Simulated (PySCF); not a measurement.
# C₃H₄Si (triplet): electronic structure in real space, part 2 of 3

Aim: take C₃H₄Si (triplet) and see where an electron leaves and enters, measure its response to a uniform field and analyse its density (charges, bond critical points, surface potential).

PySCF 2.14.0; Gaussian basis, gas phase. Earlier steps stand in the parts before.

## (3) Response to an electric field (CAM-B3LYP/6-311+g**)

input.py

```python
import numpy as np
from pyscf import gto, scf, dft
from pyscf.scf import atom_ks, atom_hf
from scipy.linalg import block_diag

def solve(mol, dm0=None, hcore=None):
    mf = (dft.UKS if mol.spin else dft.RKS)(mol, xc='camb3lyp')
    mf.grids.level = 3
    mf = mf.density_fit(auxbasis='def2-universal-jkfit')
    mf.conv_tol, mf.max_cycle = 1e-8, 80
    if hcore is not None:
        mf.get_hcore = lambda *args: hcore
    mf.kernel(dm0)
    if not mf.converged:
        mf = mf.newton().run(mf.mo_coeff, mf.mo_occ, max_cycle=30)
    assert mf.converged, 'SCF not converged'
    return mf

mol = gto.M(atom='''
C      2.69542    -0.00075     0.00021
C      1.44575     0.00047     0.00004
C      0.16322     0.00289    -0.00013
Si    -1.65554    -0.00080     0.00002
H      3.74354    -0.00384    -0.00087
H     -2.13089     1.37743    -0.17662
H     -2.13069    -0.84194    -1.10478
H     -2.13076    -0.53606     1.28133
''', basis='6-311+g**', charge=0, spin=2, verbose=4)
field = np.array([0.0, 0.0, 0.008])  # atomic units
mol.set_common_orig(mol.atom_charges() @ mol.atom_coords() / mol.atom_charges().sum())
mf = solve(mol)
out = dict(dm0=mf.make_rdm1(), d0=mf.dip_moment(unit='AU'), e0=mf.e_tot)
for name, sign in (('p', 1), ('m', -1)):
    h = mf.get_hcore() + sign * np.einsum('x,xij->ij', field, mol.intor('int1e_r'))
    mi = solve(mol, mf.make_rdm1(), h)
    out.update({'dm' + name: mi.make_rdm1(), 'd' + name: mi.dip_moment(unit='AU'), 'e' + name: mi.e_tot})
# spherically averaged free atoms, for the promolecule
atm = atom_ks.get_atm_nrks(mol, xc='camb3lyp')
pro = block_diag(*[(atm[a[0]][2] * atm[a[0]][3]) @ atm[a[0]][2].T for a in mol._atom])
np.savez('result.npz', pro=pro, **out)
```

Run with:

```
$ OMP_NUM_THREADS=1 python input.py
```

What it wrote:

```text
[ENV] PYSCF_TMPDIR <dir>
[ENV] PYSCF_MAX_MEMORY 1375
[INPUT] verbose = 4
[INPUT] num. atoms = 8
[INPUT] num. electrons = 36
[INPUT] charge = 0
[INPUT] spin (= nelec alpha-beta = 2S) = 2
[INPUT] symmetry False subgroup None
[INPUT] Mole.unit = angstrom
[INPUT] Symbol           X                Y                Z      unit          X                Y                Z       unit  Magmom
[INPUT]  1 C      2.695420000000  -0.000750000000   0.000210000000 AA    5.093605590675  -0.001417294593   0.000396842486 Bohr   0.0
[INPUT]  2 C      1.445750000000   0.000470000000   0.000040000000 AA    2.732071544590   0.000888171279   0.000075589045 Bohr   0.0
[INPUT]  3 C      0.163220000000   0.002890000000  -0.000130000000 AA    0.308441098052   0.005461308500  -0.000245664396 Bohr   0.0
[INPUT]  4 Si    -1.655540000000  -0.000800000000   0.000020000000 AA   -3.128517188262  -0.001511780900   0.000037794522 Bohr   0.0
[INPUT]  5 H      3.743540000000  -0.003840000000  -0.000870000000 AA    7.074265336354  -0.007256548318  -0.001644061728 Bohr   0.0
[INPUT]  6 H     -2.130890000000   1.377430000000  -0.176620000000 AA   -4.026798501574   2.602965455760  -0.333763428121 Bohr   0.0
[INPUT]  7 H     -2.130690000000  -0.841940000000  -1.104780000000 AA   -4.026420556350  -1.591036013316  -2.087731627897 Bohr   0.0
[INPUT]  8 H     -2.130760000000  -0.536060000000   1.281330000000 AA   -4.026552837178  -1.013006586334   2.421362775189 Bohr   0.0

nuclear repulsion = 117.275473825698
number of shells = 60
number of NR pGTOs = 186
number of NR cGTOs = 120
basis = 6-311+g**
ecp = {}

******** <class 'pyscf.df.df_jk.DFUKS'> ********
method = DFUKS
initial guess = minao
damping factor = 0
level_shift factor = 0
DIIS = <class 'pyscf.scf.diis.CDIIS'>
diis_start_cycle = 1
diis_space = 8
diis_damp = 0
SCF conv_tol = 1e-08
SCF conv_tol_grad = None
SCF max_cycles = 80
direct_scf = False
number electrons alpha = 19  beta = 17
XC library pyscf.dft.libxc version 7.0.0
    S. Lehtola, C. Steigemann, M. J.T. Oliveira, and M. A.L. Marques.,  SoftwareX 7, 1–5 (2018)
XC functionals = camb3lyp
    T. Yanai, D. P. Tew, and N. C. Handy.,  Chem. Phys. Lett. 393, 51 (2004)
radial grids:
    Treutler-Ahlrichs [JCP 102, 346 (1995); DOI:10.1063/1.469408] (M4) radial grids

becke partition: Becke, JCP 88, 2547 (1988); DOI:10.1063/1.454033
pruning grids: <function nwchem_prune at 0xed1781337600>
grids dens level: 3
symmetrized grids: False
atomic radii adjust function: <function treutler_atomic_radii_adjust at 0xed178136c540>
small_rho_cutoff = 0
Set gradient conv threshold to 0.0001
tot grids = 100768
******** <class 'pyscf.df.df.DF'> ********
auxbasis = def2-universal-jkfit
******** <class 'pyscf.df.df.DF'> ********
auxbasis = auxmol.basis = def2-universal-jkfit
init E= -406.354644031691

WARN: 1 small eigenvectors of overlap matrix removed because of linear dependency between AOs.

[... the frontier-level lines of each cycle are left out ...]


cycle= 1 E= -405.99430622367  delta_E= 0.36  |g|= 0.182  |ddm|= 43.7
cycle= 2 E= -406.010588440971  delta_E= -0.0163  |g|= 0.141  |ddm|= 0.74
cycle= 3 E= -406.020271784521  delta_E= -0.00968  |g|= 0.0554  |ddm|= 0.155
cycle= 4 E= -406.022387030756  delta_E= -0.00212  |g|= 0.0294  |ddm|= 0.0883
cycle= 5 E= -406.023145831049  delta_E= -0.000759  |g|= 0.0128  |ddm|= 0.0594
cycle= 6 E= -406.02333992693  delta_E= -0.000194  |g|= 0.00591  |ddm|= 0.0241
cycle= 7 E= -406.023384709986  delta_E= -4.48e-05  |g|= 0.000994  |ddm|= 0.0159
cycle= 8 E= -406.02338651883  delta_E= -1.81e-06  |g|= 0.000363  |ddm|= 0.00395
cycle= 9 E= -406.023386824854  delta_E= -3.06e-07  |g|= 0.000191  |ddm|= 0.00141
cycle= 10 E= -406.023386925692  delta_E= -1.01e-07  |g|= 7.57e-05  |ddm|= 0.00102
cycle= 11 E= -406.023386947928  delta_E= -2.22e-08  |g|= 2.56e-05  |ddm|= 0.000466
cycle= 12 E= -406.023386949901  delta_E= -1.97e-09  |g|= 8.3e-06  |ddm|= 0.000152
Extra cycle  E= -406.02338694992  delta_E= -1.88e-11  |g|= 8.58e-06  |ddm|= 1.89e-05
converged SCF energy = -406.02338694992  <S^2> = 2.0737771  2S+1 = 3.048788
Dipole moment(X, Y, Z, A.U.):  0.11578, -0.00461, -0.00033

******** <class 'pyscf.df.df_jk.DFUKS'> ********
method = DFUKS
initial guess = minao
damping factor = 0
level_shift factor = 0
DIIS = <class 'pyscf.scf.diis.CDIIS'>
diis_start_cycle = 1
diis_space = 8
diis_damp = 0
SCF conv_tol = 1e-08
SCF conv_tol_grad = None
SCF max_cycles = 80
direct_scf = False
number electrons alpha = 19  beta = 17
XC library pyscf.dft.libxc version 7.0.0
    S. Lehtola, C. Steigemann, M. J.T. Oliveira, and M. A.L. Marques.,  SoftwareX 7, 1–5 (2018)
XC functionals = camb3lyp
    T. Yanai, D. P. Tew, and N. C. Handy.,  Chem. Phys. Lett. 393, 51 (2004)
radial grids:
    Treutler-Ahlrichs [JCP 102, 346 (1995); DOI:10.1063/1.469408] (M4) radial grids

becke partition: Becke, JCP 88, 2547 (1988); DOI:10.1063/1.454033
pruning grids: <function nwchem_prune at 0xed1781337600>
grids dens level: 3
symmetrized grids: False
atomic radii adjust function: <function treutler_atomic_radii_adjust at 0xed178136c540>
small_rho_cutoff = 0
Overwritten attributes  get_hcore  of <class 'pyscf.df.df_jk.DFUKS'>
Set gradient conv threshold to 0.0001
tot grids = 100768
...
small_rho_cutoff = 0
Set gradient conv threshold to 0.0001
tot grids = 100768
******** <class 'pyscf.df.df.DF'> ********
auxbasis = def2-universal-jkfit
******** <class 'pyscf.df.df.DF'> ********
auxbasis = auxmol.basis = def2-universal-jkfit
init E= -406.023389607342

WARN: 1 small eigenvectors of overlap matrix removed because of linear dependency between AOs.

cycle= 1 E= -406.024573366977  delta_E= -0.00118  |g|= 0.0131  |ddm|= 0.149
cycle= 2 E= -406.024667623992  delta_E= -9.43e-05  |g|= 0.00522  |ddm|= 0.0269
cycle= 3 E= -406.024682791012  delta_E= -1.52e-05  |g|= 0.000501  |ddm|= 0.00771
cycle= 4 E= -406.024683194704  delta_E= -4.04e-07  |g|= 0.000359  |ddm|= 0.00389
cycle= 5 E= -406.024683269164  delta_E= -7.45e-08  |g|= 0.000117  |ddm|= 0.000525
cycle= 6 E= -406.024683282726  delta_E= -1.36e-08  |g|= 2.71e-05  |ddm|= 0.000366
cycle= 7 E= -406.024683284283  delta_E= -1.56e-09  |g|= 1.11e-05  |ddm|= 0.000125
Extra cycle  E= -406.024683284388  delta_E= -1.05e-10  |g|= 8.56e-06  |ddm|= 3.88e-05
converged SCF energy = -406.024683284388  <S^2> = 2.0737499  2S+1 = 3.0487702
Dipole moment(X, Y, Z, A.U.):  0.11585, -0.00392, -0.32412
Spherically averaged atomic KS for {'H', 'Si', 'C'}

******** <class 'pyscf.scf.atom_ks.AtomSphAverageRKS'> ********
method = AtomSphAverageRKS
initial guess = vsap
damping factor = 0
level_shift factor = 0
diis_start_cycle = 1
diis_space = 12
SCF conv_tol = 1e-09
SCF conv_tol_grad = None
SCF max_cycles = 50
direct_scf = True
direct_scf_tol = 1e-13
XC library pyscf.dft.libxc version 7.0.0
    S. Lehtola, C. Steigemann, M. J.T. Oliveira, and M. A.L. Marques.,  SoftwareX 7, 1–5 (2018)
XC functionals = camb3lyp
    T. Yanai, D. P. Tew, and N. C. Handy.,  Chem. Phys. Lett. 393, 51 (2004)
radial grids:
    Treutler-Ahlrichs [JCP 102, 346 (1995); DOI:10.1063/1.469408] (M4) radial grids

becke partition: Becke, JCP 88, 2547 (1988); DOI:10.1063/1.454033
pruning grids: <function nwchem_prune at 0xed1781337600>
grids dens level: 3
symmetrized grids: False
atomic radii adjust function: <function treutler_atomic_radii_adjust at 0xed178136c540>
User specified grid scheme (100, 434)
small_rho_cutoff = 0
Set gradient conv threshold to 3.16228e-05
tot grids = 24752
init E= 79.6993291696322
cycle= 1 E= 79.656485428608  delta_E= -0.0428  |g|=    0  |ddm|= 0.587
cycle= 2 E= 79.6440713115408  delta_E= -0.0124  |g|=    0  |ddm|= 0.387
cycle= 3 E= 79.6324461906995  delta_E= -0.0116  |g|=    0  |ddm|= 0.19
cycle= 4 E= 79.6321009235556  delta_E= -0.000345  |g|=    0  |ddm|= 0.0614
cycle= 5 E= 79.6318332236247  delta_E= -0.000268  |g|=    0  |ddm|= 0.0302
cycle= 6 E= 79.6318236338229  delta_E= -9.59e-06  |g|=    0  |ddm|= 0.0101
cycle= 7 E= 79.6318163659926  delta_E= -7.27e-06  |g|=    0  |ddm|= 0.00501
cycle= 8 E= 79.631816100983  delta_E= -2.65e-07  |g|=    0  |ddm|= 0.00167
cycle= 9 E= 79.6318159008782  delta_E= -2e-07  |g|=    0  |ddm|= 0.000832
cycle= 10 E= 79.6318158935601  delta_E= -7.32e-09  |g|=    0  |ddm|= 0.000277
cycle= 11 E= 79.6318158880377  delta_E= -5.52e-09  |g|=    0  |ddm|= 0.000138
cycle= 12 E= 79.6318158877458  delta_E= -2.92e-10  |g|=    0  |ddm|= 1.53e-05
Extra cycle  E= 79.6318158877056  delta_E= -4.02e-11  |g|=    0  |ddm|= 2.05e-05
Atomic HF for atom  C  converged. SCF energy = 79.6318158877056

******** <class 'pyscf.scf.atom_ks.AtomSphAverageRKS'> ********
method = AtomSphAverageRKS
initial guess = vsap
damping factor = 0
level_shift factor = 0
diis_start_cycle = 1
diis_space = 12
SCF conv_tol = 1e-09
SCF conv_tol_grad = None
SCF max_cycles = 50
direct_scf = True
direct_scf_tol = 1e-13
XC library pyscf.dft.libxc version 7.0.0
    S. Lehtola, C. Steigemann, M. J.T. Oliveira, and M. A.L. Marques.,  SoftwareX 7, 1–5 (2018)
XC functionals = camb3lyp
    T. Yanai, D. P. Tew, and N. C. Handy.,  Chem. Phys. Lett. 393, 51 (2004)
radial grids:
    Treutler-Ahlrichs [JCP 102, 346 (1995); DOI:10.1063/1.469408] (M4) radial grids

becke partition: Becke, JCP 88, 2547 (1988); DOI:10.1063/1.454033
pruning grids: <function nwchem_prune at 0xed1781337600>
grids dens level: 3
symmetrized grids: False
atomic radii adjust function: <function treutler_atomic_radii_adjust at 0xed178136c540>
User specified grid scheme (100, 434)
small_rho_cutoff = 0
Set gradient conv threshold to 3.16228e-05
tot grids = 24008
init E= -171.965483209
cycle= 1 E= -171.972488437274  delta_E= -0.00701  |g|=    0  |ddm|= 0.197
cycle= 2 E= -171.973122236201  delta_E= -0.000634  |g|=    0  |ddm|= 0.108
cycle= 3 E= -171.973312134165  delta_E= -0.00019  |g|=    0  |ddm|= 0.0422
cycle= 4 E= -171.973350028363  delta_E= -3.79e-05  |g|=    0  |ddm|= 0.0224
cycle= 5 E= -171.973362070758  delta_E= -1.2e-05  |g|=    0  |ddm|= 0.0107
cycle= 6 E= -171.973364151979  delta_E= -2.08e-06  |g|=    0  |ddm|= 0.00509
cycle= 7 E= -171.973364813415  delta_E= -6.61e-07  |g|=    0  |ddm|= 0.00253
cycle= 8 E= -171.973364927529  delta_E= -1.14e-07  |g|=    0  |ddm|= 0.00119
cycle= 9 E= -171.973364963791  delta_E= -3.63e-08  |g|=    0  |ddm|= 0.000592
cycle= 10 E= -171.973364970047  delta_E= -6.26e-09  |g|=    0  |ddm|= 0.000277
cycle= 11 E= -171.973364972034  delta_E= -1.99e-09  |g|=    0  |ddm|= 0.000139
cycle= 12 E= -171.973364972497  delta_E= -4.63e-10  |g|=    0  |ddm|= 3.47e-05
Extra cycle  E= -171.973364972508  delta_E= -1.15e-11  |g|=    0  |ddm|= 1.18e-05
Atomic HF for atom  Si  converged. SCF energy = -171.973364972508

******** <class 'pyscf.scf.atom_ks.AtomSphAverageRKS'> ********
method = AtomSphAverageRKS
initial guess = vsap
damping factor = 0
level_shift factor = 0
diis_start_cycle = 1
diis_space = 12
SCF conv_tol = 1e-09
SCF conv_tol_grad = None
SCF max_cycles = 50
direct_scf = True
direct_scf_tol = 1e-13
XC library pyscf.dft.libxc version 7.0.0
    S. Lehtola, C. Steigemann, M. J.T. Oliveira, and M. A.L. Marques.,  SoftwareX 7, 1–5 (2018)
XC functionals = camb3lyp
    T. Yanai, D. P. Tew, and N. C. Handy.,  Chem. Phys. Lett. 393, 51 (2004)
radial grids:
    Treutler-Ahlrichs [JCP 102, 346 (1995); DOI:10.1063/1.469408] (M4) radial grids

becke partition: Becke, JCP 88, 2547 (1988); DOI:10.1063/1.454033
pruning grids: <function nwchem_prune at 0xed1781337600>
grids dens level: 3
symmetrized grids: False
atomic radii adjust function: <function treutler_atomic_radii_adjust at 0xed178136c540>
User specified grid scheme (100, 434)
small_rho_cutoff = 0
Set gradient conv threshold to 3.16228e-05
tot grids = 26240
init E= 116.870741466205
cycle= 1 E= 116.861905701369  delta_E= -0.00884  |g|=    0  |ddm|= 0.235
cycle= 2 E= 116.861895851663  delta_E= -9.85e-06  |g|=    0  |ddm|= 0.00474
cycle= 3 E= 116.86189583359  delta_E= -1.81e-08  |g|=    0  |ddm|= 0.000368
cycle= 4 E= 116.861895833551  delta_E= -3.89e-11  |g|=    0  |ddm|= 6.64e-06
Extra cycle  E= 116.861895833551  delta_E= -9.95e-14  |g|=    0  |ddm|= 9.53e-07
Atomic HF for atom  H  converged. SCF energy = 116.861895833551
```

Wall time 55 s (1 thread of Arm Neoverse V1, shared host); peak memory 0.61 GiB.

## (4) Post-processing

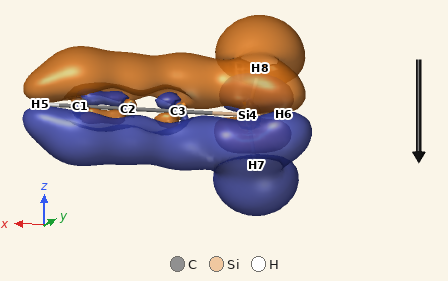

Change of the electron density in a uniform field of 0.41 V/Å along −z (arrow), surfaces at ±0.0015 e/Å³ (orange: gain, blue: loss).

*How large is the response?*

The induced dipole is 0.82 D (along the field); α along this axis, from the fields in both directions, is 40 bohr³ (6.0 Å³).

(Part 2 of 3 ends here.)
